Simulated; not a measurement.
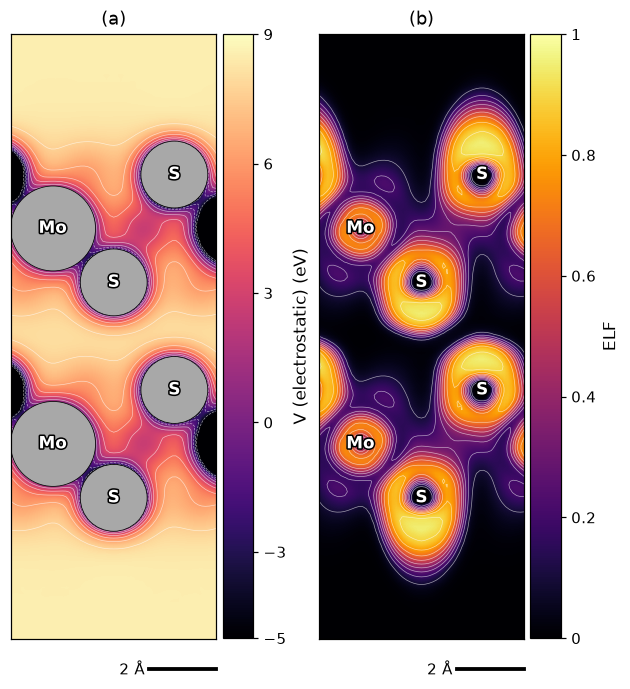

Figure 1: MoS2 (slab). (a) electrostatic potential (local pseudopotential plus Hartree) felt by an electron; (b) ELF on the (110) plane of the calculation cell, a cut from vacuum to vacuum. Grey discs cover the atomic cores in the potential map.

A point of a scan over the structure, not its minimum; computed without spin polarisation; PAW files of the earlier set (soft_1).

Level of theory: DFT PBE+D3(BJ), scalar-relativistic, plane waves, PAW.

```yaml
crystal:
  lattice:
    - [3.13466, 0.00000, 0.00000]
    - [-1.56733, 2.71469, 0.00000]
    - [0.00000, 0.00000, 23.93758]
  atoms:
    - { symbol: S, position: [0.00000, 0.00000, 0.18799] }
    - { symbol: Mo, position: [0.66667, 0.33333, 0.25522] }
    - { symbol: S, position: [0.33333, 0.66667, 0.32245] }
    - { symbol: S, position: [0.00000, 0.00000, 0.45655] }
    - { symbol: Mo, position: [0.66667, 0.33333, 0.52379] }
    - { symbol: S, position: [0.33333, 0.66667, 0.59102] }
```

**Describe what can be read from this map.**

The plane passes through S and Mo nuclei.
Mo–S (2.42 Å): the ELF peaks at about 0.85 in the valence shell of S, 0.8 Å from its nucleus, and is about 0.40 at the midpoint.
The features right at Mo lie inside the PAW spheres, where the map follows smoothed inner orbitals and isn't to be read closely.
Outside the cores the potential energy rises away from the atoms and is highest in the vacuum; its zero is arbitrary.

Cost: the PBE+D3(BJ) single point behind this (6 atoms in its input) took 2.1 s of wall time on 2 threads of AMD EPYC 9R45 (Zen 5), with a peak memory of 0.49 GiB. Launch command: `dft run input.yaml --threads 2 --pin off --max-ram 6144MiB --backend cpu --events-out ev --progress --plain --runs-dir out`. The host was shared, and the program was a development build.
